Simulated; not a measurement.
# SnSe₂: simulated valence spectra at two photon energies

SnSe₂ (space group P3̄m1, No. 164), a = 3.811 Å and c = 6.136 Å. Computed with PBEsol (a plane-wave cutoff of 420 eV and 12 × 12 × 6 k-points); the density of states was taken on 12 × 12 × 8 k-points. Each shell's density of states is weighted with its atomic cross section and its angular factor (linearly polarised light, analyser at 0°) and broadened (Gaussian of 0.15 eV, Lorentzian of 0.1 eV).

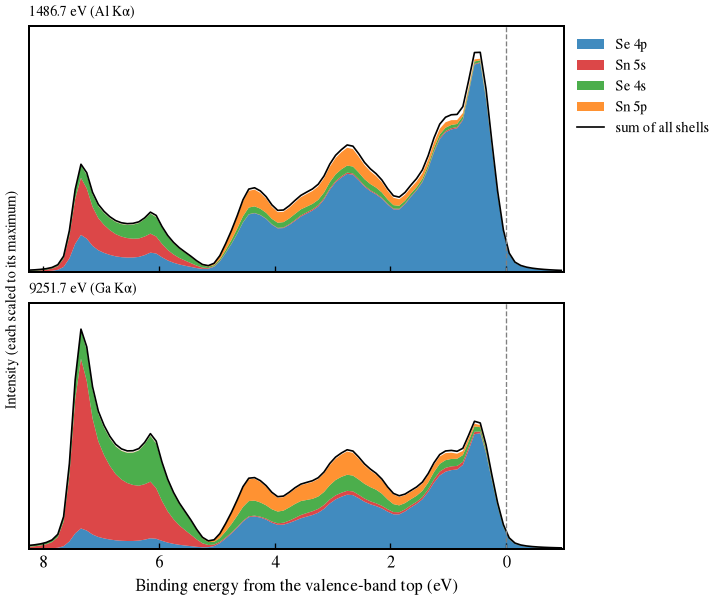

At 1486.7 eV the plotted intensity is mostly Se 4p (74 %). At 9251.7 eV the plotted intensity is a mix of Se 4p (43 %), Sn 5s (28 %) and Se 4s (19 %). The share of Sn 5s grows the most on going to the higher photon energy. Between 1486.7 and 9251.7 eV the cross section per electron falls by a factor of 140 for Se 4p and of 35 for Sn 5s. Other strong lines lie outside the plot: Se 4s at 11.8 eV and Sn 4d at 21.1 eV. Measured levels of such inner shells lie deeper. Spin–orbit coupling, left out here, splits the Sn 4d line.

Kohn–Sham levels stand in for ionisation energies here, which is an approximation. Spin–orbit coupling is left out; with Se and Sn it would split and shift some states.

Cost of the run (SCF and DOS, PBEsol, SnSe2, 3 atoms, k-mesh 12×12×6, cutoff 420 eV, dense mesh 12×12×8): 14 s of wall time on 4 threads of Intel Xeon at 2.50GHz (Skylake/Cascade Lake), shared host.
